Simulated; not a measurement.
# CH₃F₃NV: a spread of methods and bases, part 2 of 2

Gaussian basis; the settings change from run to run. The steps go on from the part before.

## 7. RPA/def2-mTZVPP

Set apart from the defaults: atoms shaken by 0.03 Å, density fitting with def2-universal-jkfit, high accuracy.

in.yaml reads:

```yaml
crystal:
  periodic: [false, false, false]
  atoms:
    - {symbol: C, position_ang: [0.276854, -1.263027, 0.908104]}
    - {symbol: N, position_ang: [0.018043, -0.089294, 0.039991]}
    - {symbol: V, position_ang: [-0.207636, 1.150271, -0.868731]}
    - {symbol: F, position_ang: [-1.317873, 0.694220, -2.100210]}
    - {symbol: F, position_ang: [1.340294, 1.546328, -1.521582]}
    - {symbol: F, position_ang: [-0.803649, 2.454389, 0.112952]}
    - {symbol: H, position_ang: [-0.031739, -1.022440, 1.955087]}
    - {symbol: H, position_ang: [-0.397281, -2.099861, 0.549992]}
    - {symbol: H, position_ang: [1.276496, -1.497801, 0.903293]}
basis:
  gaussian: {orbitals: def2-mTZVPP, fitting: {mean_field: def2-universal-jkfit}}
hamiltonian: {xc: {name: HSE06}}
correlation: {method: rpa}
accuracy: high
```

Started as:

```
dft run in.yaml --threads 4 --pin off --events-out ev --progress --plain --max-ram 11315MiB
```

The program printed, cut to the lines that bear on the results:

```text
Functional definition: HSE06
  name "HSE06"
  cite "Heyd, Scuseria & Ernzerhof, J. Chem. Phys. 118, 8207 (2003) doi:10.1063/1.1564060"
  cite "Krukau, Vydrov, Izmaylov & Scuseria, J. Chem. Phys. 125, 224106 (2006) doi:10.1063/1.2404663"
  cite "Heyd & Scuseria, J. Chem. Phys. 120, 7274 (2004) doi:10.1063/1.1668634"
  cite "Ernzerhof & Perdew, J. Chem. Phys. 109, 3313 (1998) doi:10.1063/1.476928"
  cite "Perdew, Burke & Ernzerhof, Phys. Rev. Lett. 77, 3865 (1996) doi:10.1103/PhysRevLett.77.3865"
  parent pbe
[...]
  # The whole range is PBE's own exchange, as in plane waves. The composition of these papers is wPBEh.
[...]
701 factors; integrals over basis functions are off by at most 1.6e0 eV
701 factors; integrals over basis functions are off by at most 3.5e-10 eV
[...]
mean field -36405.46028751 eV, -1337.8759890588 hartree, gradient 6.6e-8 eV, S^2 0.000000; 2 other end points of the search recorded, 0 dependent functions left out
10 core orbitals not correlated: weight in the atoms' cores, before any rotation towards them, 1.000 or more for the frozen orbitals, at most 0.000 for the correlated occupied ones
reference -36336.88712118 eV, -1335.3559716766 hartree; 23, 23 occupied and 130, 130 virtual orbitals, 701 factors
Total energy: -36390.05429770 eV, -1337.3098293757 hartree
```

Run time: 5.5 s. Hardware: 4 threads of Intel Xeon 6975P-C, shared host; peak memory 0.82 GiB.

## 8. PBE/ANO-RCC-VTZP

Set apart from the defaults: D4 dispersion.

in.yaml reads:

```yaml
crystal:
  periodic: [false, false, false]
  atoms:
    - {symbol: C, position_ang: [0.240082, -1.220705, 0.914713]}
    - {symbol: N, position_ang: [0.029515, -0.106326, 0.074338]}
    - {symbol: V, position_ang: [-0.209058, 1.151375, -0.874042]}
    - {symbol: F, position_ang: [-1.356192, 0.678055, -2.083366]}
    - {symbol: F, position_ang: [1.318857, 1.567131, -1.577646]}
    - {symbol: F, position_ang: [-0.822808, 2.435960, 0.113663]}
    - {symbol: H, position_ang: [-0.049128, -0.976511, 1.941955]}
    - {symbol: H, position_ang: [-0.359540, -2.069469, 0.570396]}
    - {symbol: H, position_ang: [1.296970, -1.505908, 0.902789]}
basis:
  gaussian: {orbitals: ANO-RCC-VTZP}
hamiltonian: {xc: {name: PBE}, dispersion: d4}
output: {forces: true}
```

Launched as before.

The program printed, cut to the lines that bear on the results:

```text
Functional definition: PBE
  name "PBE"
  cite "Perdew, Burke & Ernzerhof, Phys. Rev. Lett. 77, 3865 (1996) doi:10.1103/PhysRevLett.77.3865"
  parent pbe
[...]
1784 factors; their error is unknown
[...]
mean field -36561.48443382 eV, -1343.6097706786 hartree, gradient 2.1e-5 eV, S^2 0.000000; 0 other end points of the search recorded, 0 dependent functions left out
[...]
reference -36561.48451552 eV, -1343.6097736812 hartree; 33, 33 occupied and 218, 218 virtual orbitals, 1784 factors
Total energy: -36561.65798047 eV, -1343.6161484004 hartree
Relativity: scalar
Atom 0 at     0.240082    -1.220705     0.914713 Å, force    -0.004199     0.022584    -0.017051 eV/Å
Atom 1 at     0.029515    -0.106326     0.074338 Å, force     0.177197    -0.934453     0.704658 eV/Å
Atom 2 at    -0.209058     1.151375    -0.874042 Å, force    -0.149660     0.788690    -0.594829 eV/Å
Atom 3 at    -1.356192     0.678055    -2.083366 Å, force    -0.382813    -0.160060    -0.402792 eV/Å
Atom 4 at     1.318857     1.567131    -1.577646 Å, force     0.510983     0.136965    -0.233407 eV/Å
Atom 5 at    -0.822808     2.435960     0.113663 Å, force    -0.204769     0.427332     0.331460 eV/Å
Atom 6 at    -0.049128    -0.976511     1.941955 Å, force    -0.050974     0.014354     0.231204 eV/Å
Atom 7 at    -0.359540    -2.069469     0.570396 Å, force    -0.113321    -0.203942    -0.042611 eV/Å
Atom 8 at     1.296970    -1.505908     0.902789 Å, force     0.217555    -0.091470     0.023368 eV/Å
Dipole moment:     0.102650    -0.542385     0.409010 e Å
```

Run time: 4.3 s. Hardware: 4 threads of Intel Xeon 6975P-C, shared host; peak memory 0.57 GiB.

Largest force 1.184 eV/Å, dipole 3.30 D.

## 9. wB97X/def2-SVP

Options: multiplicity 3, restricted open-shell orbitals, relativity set to scalar, high accuracy.

Edit in.yaml of step 8 so:

```diff
@@ -13,4 +13,6 @@
 basis:
-  gaussian: {orbitals: ANO-RCC-VTZP}
-hamiltonian: {xc: {name: PBE}, dispersion: d4}
+  gaussian: {orbitals: def2-SVP}
+magnetization: {spin_polarized: false, initial_magnetization: 2}
+hamiltonian: {xc: {name: wB97X}, pseudopotentials: {relativity: scalar}}
+accuracy: high
 output: {forces: true}
```

Launched as before.

The program printed, cut to the lines that bear on the results:

```text
Functional definition: wB97X
  name "wB97X"
  cite "Chai & Head-Gordon, J. Chem. Phys. 128, 084106 (2008) doi:10.1063/1.2834918"
  cite "Becke, J. Chem. Phys. 107, 8554 (1997) doi:10.1063/1.475007"
[...]
  # The coefficients of nought are those of the uniform gas.
[...]
      + exact_x_lr(omega)
[...]
      + integral(e_c_pw_opposite_spin*poly(b97_u_opposite, 1, cos1, cos2, cos3, cos4))
2685 factors; integrals over basis functions are off by at most 1.7e-8 eV
400 factors; integrals over basis functions are off by at most 2.3e-9 eV
[...]
mean field -36530.07858294 eV, -1342.4556269465 hartree, gradient 1.7e-8 eV, S^2 2.000000; 6 other end points of the search recorded, 0 dependent functions left out
[...]
reference -36530.07857682 eV, -1342.4556267215 hartree; 34, 32 occupied and 82, 84 virtual orbitals, 2685 factors
Total energy: -36530.07857682 eV, -1342.4556267215 hartree
Relativity: scalar
Atom 0 at     0.240082    -1.220705     0.914713 Å, force     0.126620     0.169324    -0.876306 eV/Å
Atom 1 at     0.029515    -0.106326     0.074338 Å, force     1.418765    -7.254223     5.206693 eV/Å
Atom 2 at    -0.209058     1.151375    -0.874042 Å, force    -1.570239     7.198320    -4.261386 eV/Å
Atom 3 at    -1.356192     0.678055    -2.083366 Å, force    -0.166982    -0.109460    -0.202687 eV/Å
Atom 4 at     1.318857     1.567131    -1.577646 Å, force     0.243455     0.030483    -0.121429 eV/Å
Atom 5 at    -0.822808     2.435960     0.113663 Å, force     0.065591    -0.009163    -0.338352 eV/Å
Atom 6 at    -0.049128    -0.976511     1.941955 Å, force    -0.130756     0.166484     0.355082 eV/Å
Atom 7 at    -0.359540    -2.069469     0.570396 Å, force    -0.284328    -0.193945     0.061106 eV/Å
Atom 8 at     1.296970    -1.505908     0.902789 Å, force     0.297874     0.002181     0.177280 eV/Å
Dipole moment:     0.136217    -0.799953     0.685226 e Å
```

Run time: 3.4 min. Hardware: 4 threads of Intel Xeon 6975P-C, shared host; peak memory 1.6 GiB.

Largest force 9.041 eV/Å, dipole 5.10 D.

## 10. wPBEh/def2-mTZVPP

This run has charge -1, multiplicity 2, finite nuclei, the search for lower states set to full.

Edit in.yaml of step 9 so:

```diff
@@ -13,6 +13,6 @@
 basis:
-  gaussian: {orbitals: def2-SVP}
-magnetization: {spin_polarized: false, initial_magnetization: 2}
-hamiltonian: {xc: {name: wB97X}, pseudopotentials: {relativity: scalar}}
-accuracy: high
-output: {forces: true}
+  gaussian: {orbitals: def2-mTZVPP, nuclear_model: gaussian}
+total_charge: -1
+magnetization: {spin_polarized: true, initial_magnetization: 1}
+hamiltonian: {xc: {name: wPBEh}}
+scf: {lower_state_search: full}
```

The command is unchanged.

The program printed, cut to the lines that bear on the results:

```text
Functional definition: wPBEh
  name "wPBEh"
  cite "Heyd, Scuseria & Ernzerhof, J. Chem. Phys. 118, 8207 (2003) doi:10.1063/1.1564060"
  cite "Krukau, Vydrov, Izmaylov & Scuseria, J. Chem. Phys. 125, 224106 (2006) doi:10.1063/1.2404663"
  cite "Heyd & Scuseria, J. Chem. Phys. 120, 7274 (2004) doi:10.1063/1.1668634"
  cite "Ernzerhof & Perdew, J. Chem. Phys. 109, 3313 (1998) doi:10.1063/1.476928"
  cite "Perdew, Burke & Ernzerhof, Phys. Rev. Lett. 77, 3865 (1996) doi:10.1103/PhysRevLett.77.3865"
  parent pbe
[...]
1405 factors; their error is unknown
94 factors; integrals over basis functions are off by at most 3.2e-7 eV
[...]
mean field -36409.03975246 eV, -1338.0075319694 hartree, gradient 3.3e-6 eV, S^2 0.759128; 18 other end points of the search recorded, 0 dependent functions left out
reference -36409.03979081 eV, -1338.0075333788 hartree; 34, 33 occupied and 129, 130 virtual orbitals, 1405 factors
Total energy: -36409.03979081 eV, -1338.0075333788 hartree
```

Wall time 39 s (4 threads of Intel Xeon 6975P-C, shared host); peak memory 0.98 GiB.

⟨S²⟩ 0.759.

## 11. All runs side by side

```
             level  charge  multiplicity  geometry  functions  energy (eV)     time
 B2GP-PLYP/pcseg-2      -1             2    shaken        248   -36408.918     29 s
 PBE0/x2c-TZVPPall      -1             2   relaxed        261   -36560.636     73 s
r2SCANh/def2-TZVPD       0             1   relaxed        269   -36417.590    4.7 s
BHLYP/x2c-TZVPPall       0             1   relaxed        261   -36569.147    2.1 s
       wB97X/6-31G       0             3    shaken         80   -36408.770     22 s
   RPA/def2-mTZVPP       0             1    shaken        163   -36390.054    5.5 s
  PBE/ANO-RCC-VTZP       0             1   relaxed        251   -36561.658    4.3 s
    wB97X/def2-SVP       0             3   relaxed        116   -36530.079  3.4 min
 wPBEh/def2-mTZVPP      -1             2   relaxed        163   -36409.040     39 s
```

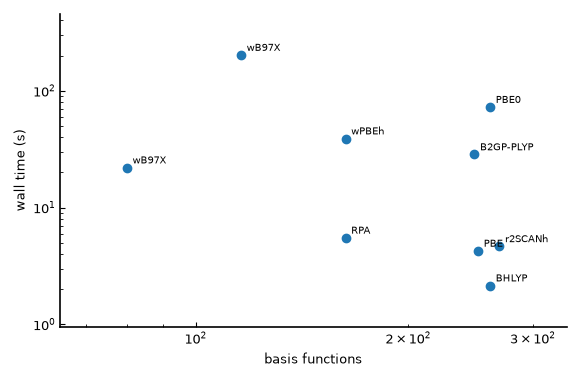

Wall time against the number of basis functions (shared host).

## 12. Outcome

What follows sums up all 2 parts.

```
                                         quantity                      value
                                             runs                          9
                                         quickest  BHLYP/x2c-TZVPPall, 2.1 s
                                          slowest    wB97X/def2-SVP, 3.4 min
spread of total energies, same state and geometry                   151.6 eV
                  dipole, same state and geometry             3.30 to 3.52 D
```

**Reading.** Run time spans a factor of 94, from BHLYP/x2c-TZVPPall to wB97X/def2-SVP. The jobs differ in tasks and options as well as level. The totals spread over 152 eV; they can't be compared across methods or bases. Some of these runs are scalar-relativistic and others not, which shifts the totals of all-electron atoms past neon by several eV an atom and more; core potentials, where a basis has them, take the core out of the total altogether. At the PBE0-D4/def2-TZVP geometry and in the same state, the sound runs without point charges leave forces up to 1.18 eV/Å (PBE/ANO-RCC-VTZP).
